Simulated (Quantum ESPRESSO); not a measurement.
# LiH: electron bands

LiH (space group Fm3̄m, No. 225); a = 4.074 Å. The bands below were taken from a PBE calculation by Quantum ESPRESSO (a plane-wave cutoff of 898 eV). Dots are the computed points. Zero is the top of the valence band.

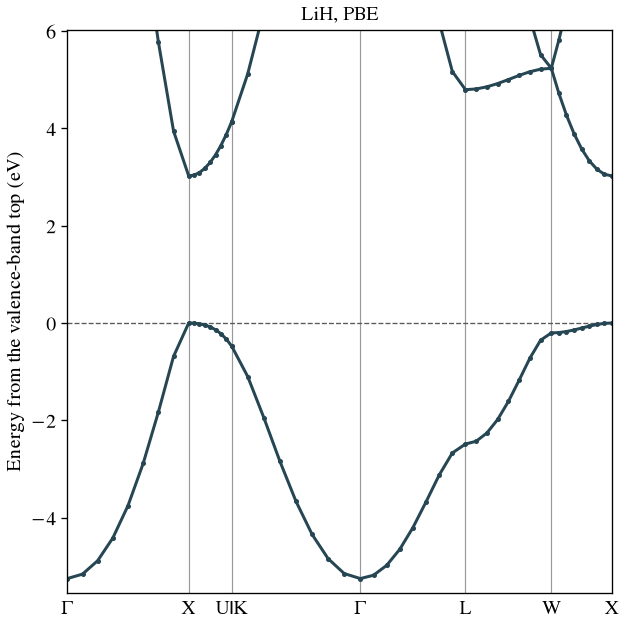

Both band edges lie at X on this path. The gap is 3.02 eV and direct on this path, to within 0.01 eV. The uppermost valence band stands alone and spans 5.3 eV. Gaps from PBE tend to fall short of measured ones, often by a third or more.

| point | highest filled (eV) | lowest empty (eV) | difference (eV) |
| --- | --- | --- | --- |
| Γ | −5.25 | 15.48 | 20.73 |
| X | 0.00 | 3.02 | 3.02 |
| U | −0.47 | 4.13 | 4.61 |
| K | −0.47 | 4.13 | 4.61 |
| L | −2.49 | 4.80 | 7.28 |
| W | −0.20 | 5.24 | 5.44 |

Some of these levels lie outside the frame of the plot.

Measured cost of this study's runs, whether or not they are used above (Quantum ESPRESSO's pw.x, PBE, LiH, 2 atoms, cutoff 66 Ry), all on 8 MPI ranks of Arm Neoverse V1, shared host:

| run | k-mesh | wall time |
| --- | --- | --- |
| SCF | 8×8×8 | 1.2 s |
| bands at fixed density | – | 1.1 s |

Each time is that of one step. Some steps read the files of earlier runs, which need not all be listed here.

[This study's Quantum ESPRESSO runs used version 7.5.]
